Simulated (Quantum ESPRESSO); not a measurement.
# BN (F-43m): phonons against volume, part 5 of 8

Aim: how the vibrations of BN shift with volume, and the expansion that follows. The starting cell is a computed one from a database.

Quantum ESPRESSO 7.5; DFT PBE, scalar-relativistic, plane waves, GBRV ultrasoft pseudopotentials.

So far. Step 4 (Ground state at this cell): On a basis chosen for the relaxed cell the pressure is 0.0030 GPa, small enough for phonons. Step 5 (Born charges and dielectric tensor): The Born charges sum to zero within 0.0015 e; the rest is removed before use. Acoustic frequencies in this log differ from zero by the error of the sum rule, which ph.x does not impose.

## Step 6: Forces on a displaced cell

System of this step: BN. The cell holds 54 atoms: 27 B and 27 N. Its edges and angles: a = 7.688 Å, b = 7.688 Å, c = 7.688 Å, α = 60.0°, β = 60.0°, γ = 60.0°. It derives from BN, repeated 3×3×3.

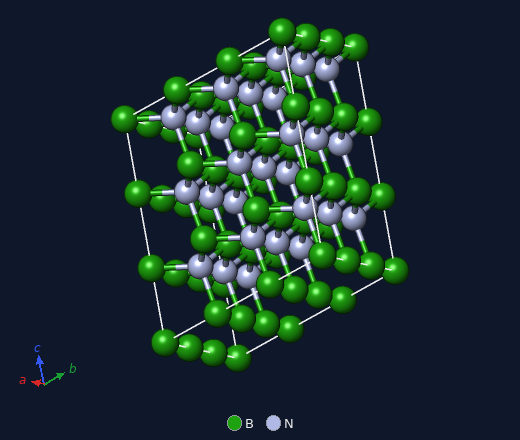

The cell of this step (boron green, nitrogen light blue). Bonds to atoms that aren't drawn are left out. Some periodic images of atoms are drawn too.

The input, disp-00002.in:

```
&CONTROL
  calculation = 'scf'
  prefix      = 'x'
  outdir      = './tmp'
  pseudo_dir  = './pseudo'
  tprnfor     = .true.
  disk_io     = 'none'
/
&SYSTEM
  ibrav       = 0
  nat         = 54
  ntyp        = 2
  ecutwfc     = 45.0
  ecutrho     = 270.0
  occupations = 'fixed'
  nbnd        = 110
/
&ELECTRONS
  conv_thr         = 1.0d-11
  mixing_beta      = 0.7
  electron_maxstep = 100
/
ATOMIC_SPECIES
 B      10.8100  B.upf
 N      14.0070  N.upf
CELL_PARAMETERS angstrom
     0.000000000    5.436515139    5.436515139
     5.436515139    0.000000000    5.436515139
     5.436515139    5.436515139    0.000000000
ATOMIC_POSITIONS crystal
 B      0.000000000   0.000000000   0.000000000
 B      0.333333333   0.000000000   0.000000000
 B      0.666666667   0.000000000   0.000000000
 B      0.000000000   0.333333333   0.000000000
 B      0.333333333   0.333333333   0.000000000
 B      0.666666667   0.333333333   0.000000000
 B      0.000000000   0.666666667   0.000000000
 B      0.333333333   0.666666667   0.000000000
 B      0.666666667   0.666666667   0.000000000
 B      0.000000000   0.000000000   0.333333333
 B      0.333333333   0.000000000   0.333333333
 B      0.666666667   0.000000000   0.333333333
 B      0.000000000   0.333333333   0.333333333
 B      0.333333333   0.333333333   0.333333333
 B      0.666666667   0.333333333   0.333333333
 B      0.000000000   0.666666667   0.333333333
 B      0.333333333   0.666666667   0.333333333
 B      0.666666667   0.666666667   0.333333333
 B      0.000000000   0.000000000   0.666666667
 B      0.333333333   0.000000000   0.666666667
 B      0.666666667   0.000000000   0.666666667
 B      0.000000000   0.333333333   0.666666667
 B      0.333333333   0.333333333   0.666666667
 B      0.666666667   0.333333333   0.666666667
 B      0.000000000   0.666666667   0.666666667
 B      0.333333333   0.666666667   0.666666667
 B      0.666666667   0.666666667   0.666666667
 N      0.252601324   0.250000000   0.250000000
 N      0.583333333   0.250000000   0.250000000
 N      0.916666667   0.250000000   0.250000000
 N      0.250000000   0.583333333   0.250000000
 N      0.583333333   0.583333333   0.250000000
 N      0.916666667   0.583333333   0.250000000
 N      0.250000000   0.916666667   0.250000000
 N      0.583333333   0.916666667   0.250000000
 N      0.916666667   0.916666667   0.250000000
 N      0.250000000   0.250000000   0.583333333
 N      0.583333333   0.250000000   0.583333333
 N      0.916666667   0.250000000   0.583333333
 N      0.250000000   0.583333333   0.583333333
 N      0.583333333   0.583333333   0.583333333
 N      0.916666667   0.583333333   0.583333333
 N      0.250000000   0.916666667   0.583333333
 N      0.583333333   0.916666667   0.583333333
 N      0.916666667   0.916666667   0.583333333
 N      0.250000000   0.250000000   0.916666667
 N      0.583333333   0.250000000   0.916666667
 N      0.916666667   0.250000000   0.916666667
 N      0.250000000   0.583333333   0.916666667
 N      0.583333333   0.583333333   0.916666667
 N      0.916666667   0.583333333   0.916666667
 N      0.250000000   0.916666667   0.916666667
 N      0.583333333   0.916666667   0.916666667
 N      0.916666667   0.916666667   0.916666667
K_POINTS automatic
 3 3 3 0 0 0
```

Launch:

```
OMP_NUM_THREADS=1 mpirun -n 4 pw.x -nk 4 -in disp-00002.in > disp-00002.out
```

The log of the run:

```text
[banner, memory and clock lines left out]
Program PWSCF v.7.5

     Message from routine setup:
     using ibrav=0 with symmetry is DISCOURAGED, use correct ibrav instead

     G-vector sticks info

     bravais-lattice index     =            0
     lattice parameter (alat)  =      14.5290  a.u.
     unit-cell volume          =    2168.6447 (a.u.)^3
     number of atoms/cell      =           54
     number of atomic types    =            2
     number of electrons       =       216.00
     number of Kohn-Sham states=          110
     kinetic-energy cutoff     =      45.0000  Ry
     charge density cutoff     =     270.0000  Ry
     scf convergence threshold =      1.0E-11
     mixing beta               =       0.7000
     number of iterations used =            8  plain     mixing
     Exchange-correlation= SLA  PW   PBE  PBE
                           (   1   4   3   4   0   0   0)

     celldm(1)=  14.528958  celldm(2)=   0.000000  celldm(3)=   0.000000
     celldm(4)=   0.000000  celldm(5)=   0.000000  celldm(6)=   0.000000

     crystal axes: (cart. coord. in units of alat)
               a(1) = (   0.000000   0.707107   0.707107 )
               a(2) = (   0.707107   0.000000   0.707107 )
               a(3) = (   0.707107   0.707107   0.000000 )

     reciprocal axes: (cart. coord. in units 2 pi/alat)
               b(1) = ( -0.707107  0.707107  0.707107 )
               b(2) = (  0.707107 -0.707107  0.707107 )
               b(3) = (  0.707107  0.707107 -0.707107 )

     PseudoPot. # 1 for B  read from file:
     ./pseudo/B.upf
     Pseudo is Ultrasoft + core correction, Zval =  3.0
     Using radial grid of  781 points,  4 beta functions with:
                l(1) =   0
                l(2) =   0
                l(3) =   1
                l(4) =   1
     Q(r) pseudized with  8 coefficients,  rinner =    1.100   1.100   1.100

     PseudoPot. # 2 for N  read from file:
     ./pseudo/N.upf
     Pseudo is Ultrasoft + core correction, Zval =  5.0
     Using radial grid of  729 points,  4 beta functions with:
                l(1) =   0
                l(2) =   0
                l(3) =   1
                l(4) =   1
     Q(r) pseudized with  8 coefficients,  rinner =    0.900   0.900   0.900

     atomic species   valence    mass     pseudopotential
     B                 3.00    10.81000     B ( 1.00)
     N                 5.00    14.00700     N ( 1.00)

      2 Sym. Ops. (no inversion) found

   Cartesian axes

     site n.     atom                  positions (alat units)
         1        B      tau(   1) = (   0.0000000   0.0000000   0.0000000  )
         2        B      tau(   2) = (   0.0000000   0.2357023   0.2357023  )
         3        B      tau(   3) = (   0.0000000   0.4714045   0.4714045  )
         4        B      tau(   4) = (   0.2357023   0.0000000   0.2357023  )
         5        B      tau(   5) = (   0.2357023   0.2357023   0.4714045  )
         6        B      tau(   6) = (   0.2357023   0.4714045   0.7071068  )
         7        B      tau(   7) = (   0.4714045   0.0000000   0.4714045  )
         8        B      tau(   8) = (   0.4714045   0.2357023   0.7071068  )
         9        B      tau(   9) = (   0.4714045   0.4714045   0.9428090  )
        10        B      tau(  10) = (   0.2357023   0.2357023   0.0000000  )
        11        B      tau(  11) = (   0.2357023   0.4714045   0.2357023  )
        12        B      tau(  12) = (   0.2357023   0.7071068   0.4714045  )
        13        B      tau(  13) = (   0.4714045   0.2357023   0.2357023  )
        14        B      tau(  14) = (   0.4714045   0.4714045   0.4714045  )
        15        B      tau(  15) = (   0.4714045   0.7071068   0.7071068  )
        16        B      tau(  16) = (   0.7071068   0.2357023   0.4714045  )
[...]
20        B      tau(  20) = (   0.4714045   0.7071068   0.2357023  )
        21        B      tau(  21) = (   0.4714045   0.9428090   0.4714045  )
        22        B      tau(  22) = (   0.7071068   0.4714045   0.2357023  )
        23        B      tau(  23) = (   0.7071068   0.7071068   0.4714045  )
        24        B      tau(  24) = (   0.7071068   0.9428090   0.7071068  )
        25        B      tau(  25) = (   0.9428090   0.4714045   0.4714045  )
        26        B      tau(  26) = (   0.9428090   0.7071068   0.7071068  )
        27        B      tau(  27) = (   0.9428090   0.9428090   0.9428090  )
        28        N      tau(  28) = (   0.3535534   0.3553928   0.3553928  )
        29        N      tau(  29) = (   0.3535534   0.5892557   0.5892557  )
        30        N      tau(  30) = (   0.3535534   0.8249579   0.8249579  )
        31        N      tau(  31) = (   0.5892557   0.3535534   0.5892557  )
        32        N      tau(  32) = (   0.5892557   0.5892557   0.8249579  )
        33        N      tau(  33) = (   0.5892557   0.8249579   1.0606602  )
        34        N      tau(  34) = (   0.8249579   0.3535534   0.8249579  )
        35        N      tau(  35) = (   0.8249579   0.5892557   1.0606602  )
        36        N      tau(  36) = (   0.8249579   0.8249579   1.2963624  )
        37        N      tau(  37) = (   0.5892557   0.5892557   0.3535534  )
        38        N      tau(  38) = (   0.5892557   0.8249579   0.5892557  )
        39        N      tau(  39) = (   0.5892557   1.0606602   0.8249579  )
        40        N      tau(  40) = (   0.8249579   0.5892557   0.5892557  )
        41        N      tau(  41) = (   0.8249579   0.8249579   0.8249579  )
        42        N      tau(  42) = (   0.8249579   1.0606602   1.0606602  )
        43        N      tau(  43) = (   1.0606602   0.5892557   0.8249579  )
[...]
47        N      tau(  47) = (   0.8249579   1.0606602   0.5892557  )
        48        N      tau(  48) = (   0.8249579   1.2963624   0.8249579  )
        49        N      tau(  49) = (   1.0606602   0.8249579   0.5892557  )
        50        N      tau(  50) = (   1.0606602   1.0606602   0.8249579  )
        51        N      tau(  51) = (   1.0606602   1.2963624   1.0606602  )
        52        N      tau(  52) = (   1.2963624   0.8249579   0.8249579  )
        53        N      tau(  53) = (   1.2963624   1.0606602   1.0606602  )
        54        N      tau(  54) = (   1.2963624   1.2963624   1.2963624  )

     number of k points=    10
                       cart. coord. in units 2pi/alat
        k(    1) = (   0.0000000   0.0000000   0.0000000), wk =   0.0740741
        k(    2) = (   0.2357023   0.2357023  -0.2357023), wk =   0.2962963
        k(    3) = (   0.4714045   0.0000000  -0.0000000), wk =   0.1481481
[...]
iteration # 16     ecut=    45.00 Ry     beta= 0.70
     Davidson diagonalization with overlap
     ethr =  1.68E-10,  avg # of iterations =  2.3

     total energy              =    -721.17785063 Ry
     estimated scf accuracy    <       0.00000008 Ry

     iteration # 17     ecut=    45.00 Ry     beta= 0.70
     Davidson diagonalization with overlap
     ethr =  3.68E-11,  avg # of iterations =  1.3

     total energy              =    -721.17785062 Ry
     estimated scf accuracy    <       0.00000002 Ry

     iteration # 18     ecut=    45.00 Ry     beta= 0.70
     Davidson diagonalization with overlap
     ethr =  1.12E-11,  avg # of iterations =  2.0

     total energy              =    -721.17785064 Ry
     estimated scf accuracy    <          6.8E-09 Ry

     iteration # 19     ecut=    45.00 Ry     beta= 0.70
     Davidson diagonalization with overlap
     ethr =  3.15E-12,  avg # of iterations =  4.2

     total energy              =    -721.17785062 Ry
     estimated scf accuracy    <       0.00000008 Ry

     iteration # 20     ecut=    45.00 Ry     beta= 0.70
     Davidson diagonalization with overlap
     ethr =  3.15E-12,  avg # of iterations =  3.0

     total energy              =    -721.17785062 Ry
     estimated scf accuracy    <       0.00000002 Ry

     iteration # 21     ecut=    45.00 Ry     beta= 0.70
     Davidson diagonalization with overlap
     ethr =  3.15E-12,  avg # of iterations =  3.0

     total energy              =    -721.17785062 Ry
     estimated scf accuracy    <          8.7E-10 Ry

     iteration # 22     ecut=    45.00 Ry     beta= 0.70
     Davidson diagonalization with overlap
     ethr =  4.05E-13,  avg # of iterations =  2.0

     total energy              =    -721.17785062 Ry
     estimated scf accuracy    <          1.6E-10 Ry

     iteration # 23     ecut=    45.00 Ry     beta= 0.70
     Davidson diagonalization with overlap
     ethr =  1.00E-13,  avg # of iterations =  1.1

     total energy              =    -721.17785062 Ry
     estimated scf accuracy    <          1.0E-10 Ry

     iteration # 24     ecut=    45.00 Ry     beta= 0.70
     Davidson diagonalization with overlap
     ethr =  1.00E-13,  avg # of iterations =  2.0

     End of self-consistent calculation

          k = 0.0000 0.0000 0.0000 ( 11017 PWs)   bands (ev):

    -9.0902  -6.5859  -6.5789  -6.5765  -6.5765  -6.5764  -6.5764  -6.5740
    -6.5673  -5.7700  -5.7620  -5.7611  -5.7611  -5.7601  -5.7523  -3.7991
    -3.7941  -3.7927  -3.7913  -3.7898  -3.7889  -3.7889  -3.7879  -3.7864
    -3.7851  -3.7837  -3.7783   2.6771   2.6845   2.6897   2.6912   2.6916
     2.6921   2.6922   2.6927   2.6930   2.6945   2.6994   2.7060   3.2082
     3.2155   3.2198   3.2198   3.2199   3.2199   3.2241   3.2312   3.7032
     3.7104   3.7116   3.7142   3.7146   3.7153   3.7153   3.7160   3.7164
     3.7194   3.7201   3.7277   4.9986   5.0063   5.0077   5.0077   5.0092
     5.0169   7.0198   7.0330   7.0342   7.0348   7.0358   7.0359   7.0360
     7.0360   7.0372   7.0377   7.0390   7.0513   7.5599   7.5660   7.5732
     7.5746   7.5750   7.5752   7.5752   7.5754   7.5758   7.5772   7.5848
     7.5914   9.4572   9.4818   9.4847   9.4853   9.4857   9.4863   9.4863
     9.4880   9.4881   9.4897   9.4897   9.4903   9.4908   9.4914   9.4948
     9.5199  11.0325  11.0390  11.0458  16.7321  16.7327

          k = 0.2357 0.2357-0.2357 ( 11053 PWs)   bands (ev):

    -8.7925  -7.9212  -6.8240  -6.8197  -6.8155  -6.5411  -6.5367  -6.5325
    -5.8506  -5.8473  -5.8440  -5.1839  -4.7833  -4.7810  -4.7789  -4.6525
    -4.6493  -4.6460  -3.7869  -3.7825  -3.7819  -3.7818  -3.7810  -3.7768
[...]
10.0787  10.0896  10.7280  10.7388  16.8364  16.8392

          k = 0.4714 0.0000-0.0000 ( 11078 PWs)   bands (ev):

[...]
10.1047  10.1074  10.1355  10.1356  15.6579  18.1553

          k =-0.0000-0.4714 0.4714 ( 11082 PWs)   bands (ev):

[...]
9.4519   9.8944   9.8947  10.7040  16.2863  17.3046

          k =-0.2357 0.2357 0.2357 ( 11053 PWs)   bands (ev):

[...]
10.0789  10.0851  10.7275  10.7336  16.8367  16.8394

          k = 0.2357 0.2357 0.2357 ( 11053 PWs)   bands (ev):

[...]
10.0828  10.0892  10.7328  10.7393  16.8366  16.8383

          k = 0.0000 0.4714-0.0000 ( 11078 PWs)   bands (ev):

[...]
10.1033  10.1108  10.1327  10.1414  15.6581  18.1556

          k = 0.0000-0.4714-0.4714 ( 11082 PWs)   bands (ev):

[...]
9.4491   9.8889   9.9002  10.7038  16.2865  17.3020

          k =-0.4714 0.0000-0.4714 ( 11082 PWs)   bands (ev):

[...]
9.4486   9.8893   9.8955  10.7086  16.2870  17.3014

          k = 0.4714 0.0000-0.4714 ( 11082 PWs)   bands (ev):

[...]
2.9804   2.9857   3.1050   3.1122   3.6483   3.6531   3.6562   3.6595
     4.2323   4.2552   4.2589   5.3086   5.3343   5.3401   5.3540   5.3605
     5.3630   5.3643   5.5674   5.5726   5.7064   5.7079   6.0815   6.0858
     6.1978   6.3353   6.6546   6.6577   6.6593   6.6632   6.6820   6.6864
     6.6886   6.6946   6.8440   6.8465   6.8506   6.8521   6.8559   6.8672
     7.4852   7.4926   7.5817   7.5875   7.6782   7.6846   8.0173   8.0204
     8.0224   8.0297   8.0412   8.0469   8.1748   8.6750   8.6828   8.6846
     8.6888   8.7969   8.8034   9.2864   9.3450   9.3570   9.4111   9.4480
     9.4571   9.8934   9.8999  10.6992  16.2861  17.3012

     highest occupied, lowest unoccupied level (ev):    11.0458   15.6579

!    total energy              =    -721.17785062 Ry
     estimated scf accuracy    <          3.4E-12 Ry

     The total energy is the sum of the following terms:
     one-electron contribution =     121.00545613 Ry
     hartree contribution      =      97.81910260 Ry
     xc contribution           =    -230.63755183 Ry
     ewald contribution        =    -709.36485753 Ry

     convergence has been achieved in  24 iterations

     Forces acting on atoms (cartesian axes, Ry/au):

     atom    1 type  1   force =     0.00000100   -0.00001772   -0.00001772
     atom    2 type  1   force =    -0.00030657   -0.00002501   -0.00002501
     atom    3 type  1   force =     0.00029824   -0.00002346   -0.00002346
     atom    4 type  1   force =    -0.00018532   -0.00040041    0.00001856
     atom    5 type  1   force =     0.00004689    0.00286152    0.00283719
     atom    6 type  1   force =     0.00019113    0.00002663   -0.00039596
     atom    7 type  1   force =    -0.00004542   -0.00009587    0.00016199
     atom    8 type  1   force =     0.00004827    0.00016612   -0.00009592
     atom    9 type  1   force =    -0.00000029   -0.00009305   -0.00009520
     atom   10 type  1   force =    -0.00018532    0.00001856   -0.00040041
     atom   11 type  1   force =     0.00004689    0.00283719    0.00286152
     atom   12 type  1   force =     0.00019113   -0.00039596    0.00002663
     atom   13 type  1   force =    -0.00112102    0.00400285    0.00400285
     atom   14 type  1   force =     0.00169488    0.00450057    0.00450057
     atom   15 type  1   force =    -0.00000492   -0.00046780   -0.00046780
     atom   16 type  1   force =    -0.00000233    0.00021189    0.00020992
[...]
atom   47 type  2   force =    -0.00152776   -0.00073276    0.00132390
     atom   48 type  2   force =    -0.00000076    0.00006132    0.00006172
     atom   49 type  2   force =    -0.00000097   -0.00019148   -0.00019939
     atom   50 type  2   force =    -0.00000031   -0.00002426    0.00009324
     atom   51 type  2   force =    -0.00000026    0.00009401   -0.00002277
     atom   52 type  2   force =     0.00004055    0.00002106    0.00002106
     atom   53 type  2   force =     0.00000100   -0.00002349   -0.00002349
     atom   54 type  2   force =    -0.00004025    0.00002118    0.00002118

     Total force =     0.030856     Total SCF correction =     0.000004
     Message from routine punch:
     Nothing written, as per user request (disk_io='none')
```

Elapsed: 8.7 min, on 4 MPI ranks of Arm Neoverse N1, shared host; 35 min of CPU time.

This step gave:

```yaml
gap_on_the_k_mesh: 4.612 eV
```

Force (size) by element, in eV/Å:

```tsv
element	atoms	mean	spread (r.m.s.)	least	largest
B	27	0.026	0.046	0.001	0.169
N	27	0.047	0.135	0.001	0.725
```

The atoms with the largest values:

```tsv
atom	x, y, z (Å)	force (eV/Å)
N28	2.72, 2.73, 2.73	-0.016, -0.513, -0.513
B14	3.62, 3.62, 3.62	0.044, 0.116, 0.116
B13	3.62, 1.81, 1.81	-0.029, 0.103, 0.103
B5	1.81, 1.81, 3.62	0.001, 0.074, 0.073
B11	1.81, 3.62, 1.81	0.001, 0.073, 0.074
N29	2.72, 4.53, 4.53	0.015, 0.059, 0.059
N30	2.72, 6.34, 6.34	-0.015, 0.057, 0.057
N35	6.34, 4.53, 8.15	-0.039, 0.034, -0.019
```

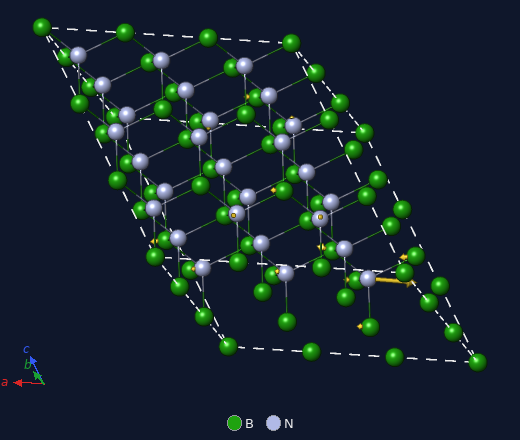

Force as arrows, the longest 0.725 eV/Å. Bonds to atoms that aren't drawn are left out. Some periodic images of atoms are drawn too.

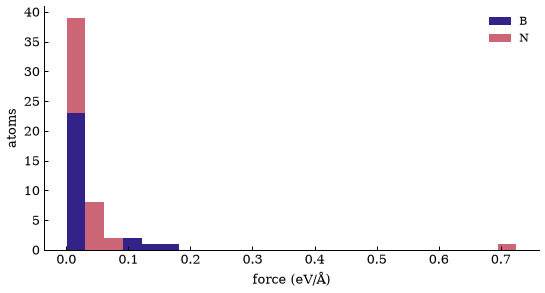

Force as a stacked histogram.

At this level the gap is 4.61 eV on the k-mesh of the self-consistent run, which can miss the band edges.

## Step 7: A displaced supercell

One atom (for the harmonic constants) or a pair of atoms (for the cubic ones) is moved by a few hundredths of an ångström; the forces on all atoms give a column of force constants. The threshold is tight because the forces are small.

disp-00001.in, as its differences from disp-00002.in of step 6:

```diff
@@ -30,3 +30,3 @@
 ATOMIC_POSITIONS crystal
- B      0.000000000   0.000000000   0.000000000
+ B      0.002601324   0.000000000   0.000000000
  B      0.333333333   0.000000000   0.000000000
@@ -57,3 +57,3 @@
  B      0.666666667   0.666666667   0.666666667
- N      0.252601324   0.250000000   0.250000000
+ N      0.250000000   0.250000000   0.250000000
  N      0.583333333   0.250000000   0.250000000
```

Launch:

```
OMP_NUM_THREADS=1 mpirun -n 4 pw.x -nk 4 -in disp-00001.in > disp-00001.out
```

The log of the run:

```text
[banner, memory and clock lines left out]
Program PWSCF v.7.5

     Message from routine setup:
     using ibrav=0 with symmetry is DISCOURAGED, use correct ibrav instead

     G-vector sticks info

     bravais-lattice index     =            0
     lattice parameter (alat)  =      14.5290  a.u.
     unit-cell volume          =    2168.6447 (a.u.)^3
     number of atoms/cell      =           54
     number of atomic types    =            2
     number of electrons       =       216.00
[...]
atom    1 type  1   force =     0.00060636   -0.01746354   -0.01746354
     atom    2 type  1   force =     0.00025696    0.00194662    0.00194662
     atom    3 type  1   force =    -0.00026007    0.00189788    0.00189788
[...]
atom   53 type  2   force =     0.00000315   -0.00046791   -0.00046791
     atom   54 type  2   force =     0.00112100    0.00398871    0.00398871

     Total force =     0.027625     Total SCF correction =     0.000002
     Message from routine punch:
     Nothing written, as per user request (disk_io='none')
[key lines of the parts left out:]
!    total energy              =    -721.17791656 Ry
convergence has been achieved in  23 iterations
```

Wall time 8.9 min (4 MPI ranks); 36 min of CPU time.

(Part 5 of 8 ends here.)

[Logs are printed without paths, hosts, clocks, repeated set-up lines and the standing remarks that a program may print on its own settings, such as how far it seeks lower states.]

[Hosts, paths, dates, database ids (printed as entryN), source tags and the programs' standing remarks are cut or masked in the printed files.]

[A step with changed settings may run another functional than the one named; its input shows which.]

[Pressures of single members of a volume series are the stress at the run's cutoff; with an incomplete basis they can lie off −dE/dV of the same runs, and they are not shown converged.]
